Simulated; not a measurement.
# The vacancy V_O (site 2) in ThTi2O6 (C2/m) at charge −1

One charge state (−1) of a vacancy in ThTi2O6 (C2/m), run in a cell of 72 host atoms with 1 O taken out.

Method: plane-wave PAW DFT, PBEsol; relaxation and single points of a defect supercell at fixed charge in a uniform background.

## (1) The structure

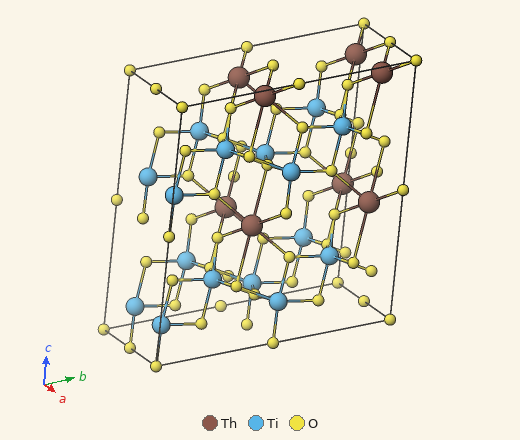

Start, viewed slightly off an axis; thorium brown, titanium blue, oxygen yellow. Bonds to atoms that aren't drawn are left out. Some periodic images of atoms are drawn too.

The cell holds 71 atoms: 8 Th, 16 Ti and 47 O. Cell: a = 7.618 Å, b = 10.564 Å, c = 13.084 Å, α = 71.9°, β = 73.1°, γ = 68.9°. It derives from ThTi2O6 (space group C2/m). Nearest the centre at fractional (0.173, 0.602, 0.553): Ti29 at 1.87 Å, Th28 at 2.32 Å, Th63 at 2.32 Å, O66 at 2.63 Å, O31 at 2.63 Å, O9 at 2.65 Å, O34 at 2.74 Å, O14 at 3.17 Å. The cell carries charge −1.

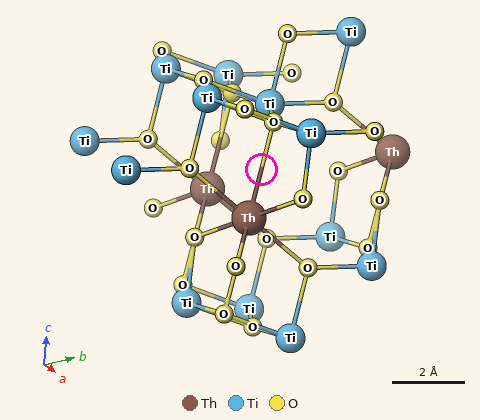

The atoms within 5 Å of the centre. A ring marks the centre wherever it is empty.

Coordinates:

```xyz
71
Lattice="0.0000 -7.6176 0.0000 -9.8532 -3.8088 0.0370 -2.9386 -3.8088 -12.1679" Properties=species:S:1:pos:R:3 pbc="T T T"
Th    0.0000    0.0000    0.0000
Ti   -1.8246   -1.9044   -2.3883
Ti   -4.5713   -5.7132   -3.6772
O    -1.3287   -3.8088   -2.4441
O    -5.0672   -3.8088   -3.6214
O    -1.1595   -1.9044   -0.6417
O    -2.7883   -5.7132   -4.1853
O    -3.6076   -1.9044   -1.8801
O    -5.2365   -5.7132   -5.4238
Th   -1.4693   -1.9044   -6.0840
Ti   -3.2939   -3.8088   -8.4722
Ti   -6.0406   -7.6176   -9.7612
O    -2.7980   -5.7132   -8.5281
O    -6.5364   -5.7132   -9.7053
O    -2.6287   -3.8088   -6.7257
O    -4.2576   -7.6176  -10.2693
O    -5.0769   -3.8088   -7.9641
O    -6.7057   -7.6176  -11.5077
Th   -4.9266   -1.9044    0.0185
Ti   -6.7512   -3.8088   -2.3698
Ti   -9.4979   -7.6176   -3.6587
O    -6.2554   -5.7132   -2.4256
O    -9.9938   -5.7132   -3.6029
O    -6.0861   -3.8088   -0.6232
O    -7.7149   -7.6176   -4.1668
O    -8.5342   -3.8088   -1.8617
O   -10.1631   -7.6176   -5.4053
Th   -6.3959   -3.8088   -6.0655
Ti   -8.2205   -5.7132   -8.4537
Ti  -10.9672   -9.5221   -9.7427
O    -7.7247   -7.6176   -8.5096
O   -11.4631   -7.6176   -9.6869
O    -9.1842   -9.5221  -10.2508
O   -10.0035   -5.7132   -7.9456
O   -11.6324   -9.5221  -11.4892
Th    0.0000   -3.8088    0.0000
Ti   -1.8246   -5.7132   -2.3883
Ti   -4.5713   -9.5221   -3.6772
O    -1.3287   -7.6176   -2.4441
O    -5.0672   -7.6176   -3.6214
O    -1.1595   -5.7132   -0.6417
O    -2.7883   -9.5221   -4.1853
O    -3.6076   -5.7132   -1.8801
O    -5.2365   -9.5221   -5.4238
Th   -1.4693   -5.7132   -6.0840
Ti   -3.2939   -7.6176   -8.4722
Ti   -6.0406  -11.4265   -9.7612
O    -2.7980   -9.5221   -8.5281
O    -6.5364   -9.5221   -9.7053
O    -2.6287   -7.6176   -6.7257
O    -4.2576  -11.4265  -10.2693
O    -5.0769   -7.6176   -7.9641
O    -6.7057  -11.4265  -11.5077
Th   -4.9266   -5.7132    0.0185
Ti   -6.7512   -7.6176   -2.3698
Ti   -9.4979  -11.4265   -3.6587
O    -6.2554   -9.5221   -2.4256
O    -9.9938   -9.5221   -3.6029
O    -6.0861   -7.6176   -0.6232
O    -7.7149  -11.4265   -4.1668
O    -8.5342   -7.6176   -1.8617
O   -10.1631  -11.4265   -5.4053
Th   -6.3959   -7.6176   -6.0655
Ti   -8.2205   -9.5221   -8.4537
Ti  -10.9672  -13.3309   -9.7427
O    -7.7247  -11.4265   -8.5096
O   -11.4631  -11.4265   -9.6869
O    -7.5554   -9.5221   -6.7072
O    -9.1842  -13.3309  -10.2508
O   -10.0035   -9.5221   -7.9456
O   -11.6324  -13.3309  -11.4892
```

Screening for the image-charge correction: ε∞ = principal values (5.17, 5.68, 5.77), ε0 = principal values (19.78, 32.54, 40.35), from a response run on this crystal (DFPT, PBEsol) at that run's own cell.

The cell's shortest repeat is 7.6 Å.

The total moment is held at 1 μB.

## (2) Relaxing the atoms, PBEsol

Random displacements of about 0.05 Å break the site symmetry at the start, so that the relaxation can reach a distorted minimum if there is one. Forces are taken at the zone centre alone. The cell holds 1 electron more than the neutral one, with a uniform background that keeps it neutral on the whole. The electron count is odd, so at least one spin is unpaired; this run locks the moment at 1 μB.

File qm1_M1.relax/input.yaml:

```yaml
crystal:
  lattice:
    - [0.0, -3.80882009, 0.0]
    - [-4.92662436, -1.90441005, 0.01848505]
    - [-1.46928138, -1.90441005, -6.08396302]
  atoms:
    - { symbol: Th, position: [0.0, 0.0, 0.0] }
    - { symbol: Ti, position: [0.176814, 0.253052, 0.39332] }
    - { symbol: Ti, position: [0.823186, 0.746948, 0.60668] }
    - { symbol: O, position: [0.724027, 0.149763, 0.402183] }
    - { symbol: O, position: [0.275973, 0.850237, 0.597817] }
    - { symbol: O, position: [0.345101, 0.203703, 0.106094] }
    - { symbol: O, position: [0.975249, 0.360478, 0.689024] }
    - { symbol: O, position: [0.024751, 0.639522, 0.310976] }
    - { symbol: O, position: [0.654899, 0.796297, 0.893906] }
  supercell: [2, 2, 2]
  defects: [{ vacancy: 32 }]
total_charge: -1
basis:
  ecutwfc: 420
  xc_grid: 2
hamiltonian:
  xc: pbesol
  pseudopotentials: { kind: paw, paw: { folder: soft_1 }, xc_functional: pbe }
kpoints:
  mp_grid: { grid: [1, 1, 1] }
magnetization:
  spin_polarized: true
  initial_magnetization: 1
  spin_locking: { lock_magnetization: hard }
scf:
  occupations: { method: fixed }
  max_iter: 60
output:
  forces: true
  charged_corrections:
    epsilon: [[5.55, 0.0, 0.29], [0.0, 5.68, 0.0], [0.29, 0.0, 5.39]]
    static_epsilon: [[24.55, 0.0, 6.17], [0.0, 40.35, 0.0], [6.17, 0.0, 27.77]]
    defect_position: [0.172551, 0.601852, 0.553047]
relax:
  f_tol: 0.02
  max_steps: 60
  random_displacement: { amplitude: 0.05, seed: 9740 }
checkpoint:
  write: "../qm1_M1.relax.run"
  compress: false
  write_wavefunctions: true
  write_every: 100000
```

Launch:

```
dft run input.yaml --threads 4 --pin off --max-ram 17899MiB --backend cpu --events-out ev --progress --plain --runs-dir out
```

Numbers of over 12 decimals in the logs are rounded to 6 here.

Output:

```text
[... repeated set-up lines and file paths are left out, and long positions are rounded to six places ...]
Engine: dft, aarch64-unknown-linux-gnu
Pseudopotentials: kind: paw
Pseudopotential: Th, paw, valence charge 12, recommended cutoff 420 eV (normal), soft_1/Th.paw
Pseudopotential: Ti, paw, valence charge 12, recommended cutoff 420 eV (normal), soft_1/Ti.paw
Pseudopotential: O, paw, valence charge 6, recommended cutoff 420 eV (normal), soft_1/O.paw
Functional definition: PBEsol
  exchange = pbesol_x
  correlation = pbesol_c
Crystal: 71 atoms, lattice volume = 914.134 Å³
Basis set: ecut = 420 eV, 17877 PW (Γ), exchange–correlation on 108×144×180 points (8 copies of the dense FFT grid, shifted against one another)
Bands: 357, of which v1, the nominal top of the filled ones, is band 286 counted from 1 (285 counted from 0)
Symmetry: 1 space group operations
k-points: 1
Non-local potential: Th, projectors of the file, l = 0: 3, l = 1: 2, l = 2: 2, l = 3: 3
Non-local potential: Ti, projectors of the file, l = 0: 3, l = 1: 2, l = 2: 3, l = 3: 1
Non-local potential: O, projectors of the file, l = 0: 2, l = 1: 2, l = 2: 1
PAW form: soft (Blöchl's): semilocal exchange-correlation on the pseudo side does not see the compensation charge
PAW frozen core: Th, regenerated for the run's functional, and the local potential with it (the file was generated under x = pbe(κ = 0.804, μ = 0.219515), c = pbe(β = 0.066725))
PAW frozen core: Ti, regenerated for the run's functional, and the local potential with it (the file was generated under x = pbe(κ = 0.804, μ = 0.219515), c = pbe(β = 0.066725))
PAW frozen core: O, regenerated for the run's functional, and the local potential with it (the file was generated under x = pbe(κ = 0.804, μ = 0.219515), c = pbe(β = 0.066725))
PAW one-centre angular grid: Th, 590 points (default); XC on 64 Gauss nodes
PAW one-centre angular grid: Ti, 590 points (default); XC on 64 Gauss nodes
PAW one-centre angular grid: O, 110 points (default); XC on 64 Gauss nodes
Initial density: superposition of atomic densities (chi_scale 0.1, normalization cell, long waves kept (reshape's long-wave potential 0.22 eV rms))
Starting moments: Σ|m| = 1 μB on 71 of 71 sites
Initial wavefunctions: pseudopotential atomic-orbital guess
Functional: x = pbesol(κ = 0.804, μ = 0.123457), c = pbesol(β = 0.046)
SCF iter   1: F=—  HF=-170549.185029 eV  |F-HF|=—  |Δ(HF+E_count)|=         —  Δρ=3.00e-2 (↑3.00e-2 ↓2.62e-2)  dr2=4.62e1  dr2_m=3.96e-1  M=1.000 μB ∫|m|=1.089 μB  β_m=0.30  ethr=3.10e-3  ⟨swp⟩=4.0  Hψ=2044  notcnv=0  defer=128
preconditioner: auto → Resta (q_TF=auto, 2.522 Å⁻¹)  ε∞=6.3  [insulator: Δε(μ)=0.067 eV  Ē_g=10.973 eV  n_scr=248 (ndim 8)  ℏωp=25.4 eV  f_vac=0.000  ε∞_Penn≈6.3]
[...]
Free energy (F): -170541.709192 eV
Harris-Foulkes:  -170541.709192 eV  (|F-HF|=3.50e-8)
Internal energy: -170541.709192 eV  (E = F + TS)
E sigma→0 (E₀):  -170541.709192 eV
Fermi energy:    11.535229 (↑ 11.535229, ↓ 11.363506) eV
--- Per-component energies (eV) ---
  E_band       = -3455.197625
  E_kinetic    = 14211.322664
  E_local      = -40487.597798  (includes V_loc(G=0)·N_el)
  E_nonlocal   = 4637.379136
  E_hartree    = 15697.709008
  E_xc         = -9949.079156
  E_vxc        = -8058.153711  (∫ρ·V_xc dr)
  E_paw        = -117008.493344  (= ΣΔE_a)
  E_vpaw       = -5153.601326  (= ΣTr[D̂ρ^β])
  E_aug_tail   = 0.035150  (compensation charges beyond the density's cutoff)
  E_ewald      = -37647.970390
  E_core_change = 4.985538  (= ΣΔE_core)
  E_smearing   = -0.000000  (= −TS)
  E_closure    = -0.000000  (closes the sum)
  E_deformation_potential = -18.528688  (in the stress; not in F)
  Σ components = -170541.709192   (vs F -170541.709192, Δ=0.00e0)
--- Forces (eV/Å), atoms counted from 1 ---
  atom   1  Th    -0.20674644     0.40746244    -0.17868495
  atom   2  Ti    -0.34996816    -0.01702163    -1.17620209
  [... 6 atoms left out ...]
  atom   9  O     -0.70447085     0.48250658    -0.99286578
  [... 4 atoms left out ...]
  atom  14  O      0.08827520    -0.16038554    -0.80983244
  [... 10 atoms left out ...]
  atom  25  O     -0.73465023     0.19789191    -0.18457129
  [... 2 atoms left out ...]
  atom  28  Th     0.10917673     0.72683845    -0.33382461
  atom  29  Ti     0.69836881    -0.09082790    -0.42287024
  [... 1 atom left out ...]
  atom  31  O      0.16378875     1.08454917     0.11703821
  [... 2 atoms left out ...]
  atom  34  O     -0.56096850    -0.04598265     0.96888735
  [... 25 atoms left out ...]
  atom  60  O      0.09690154    -0.07391151    -0.69134020
  [... 2 atoms left out ...]
  atom  63  Th    -0.67692299    -0.67951019     0.18064707
  [... 2 atoms left out ...]
  atom  66  O     -0.03739935    -0.65913745     0.76152640
  [... 5 atoms left out ...]
  max |Σ_I F_I| component: 1.82e-5 eV/Å
--- Charged-cell corrections in eV (Makov–Payne, q = -1.000 e, ε = [[24.550, 0.000, 6.170], [0.000, 40.350, 0.000], [6.170, 0.000, 27.770]]) ---
  F (periodic)     = -170541.709192  (uncorrected; the corrections below are reported, never added to it)
  E_corr1          = +0.061584  (monopole, q²α_M/2ε̄L, of the cell on which ε is isotropic)
  F Makov-Payne    = -170541.647608  (F + E_corr1; no measured alignment; for a localised charge, not one spread in a band: unchecked)
  no potential alignment in this run, which stands beside a crystal: run the host's input off dft write-host-input, and read the two finished runs by dft place-levels (neither reads a slab, a wire or a sheet, whose cell leaves a vacuum)
--- Band table (eV) ---
  k-point 0 ↑: bands = ["-47.3135", "-47.3013", "-47.2664", "-47.2581", [... 349 left out ...] "14.2837", "14.3113", "14.3388", "14.3624"]
  k-point 0 ↓: bands = ["-47.2275", "-47.2023", "-47.1856", "-47.1844", [... 349 left out ...] "14.2858", "14.3087", "14.3406", "14.3653"]
End of that report.
Error: did not converge after 60 iterations: dr2 = 1.36e-2 (threshold 1.00e-4), under the density mixer `msr1`, which `scf.mixing.algorithm: auto` chose by the deck's other keys (type `scf.mixing.algorithm: msr1` to keep it); [...]
[key lines of the parts left out:]
Magnetization: 1.0000 μB (286.0000 up, 285.0000 down)
```

The job ended after 2.3 min (4 threads of Arm Neoverse V2, shared host; peak memory 2 GiB).

The run stopped without converging, so none of its numbers is a property of the system.

The program's message: “Error: did not converge after 60 iterations: dr2 = 1.36e-2 (threshold 1.00e-4), under the density mixer `msr1`, which `scf.mixing.algorithm: auto` chose by the deck's other keys (type `scf.mixing.algo …”

(Part 1 of 3 ends here.)

[Logs are printed without paths, hosts, clocks, repeated set-up lines and the standing remarks that a program may print on its own settings, such as how far it seeks lower states.]

[Hosts, paths, dates, database ids (printed as entryN), source tags and the programs' standing remarks are cut or masked in the printed files.]

[A defect's name tells the site on which it was built; relaxed atoms can leave that site.]

[For some hosts the program warned that the k-mesh of the response run may be too coarse for force constants and the static dielectric constant; such warnings are not shown here.]
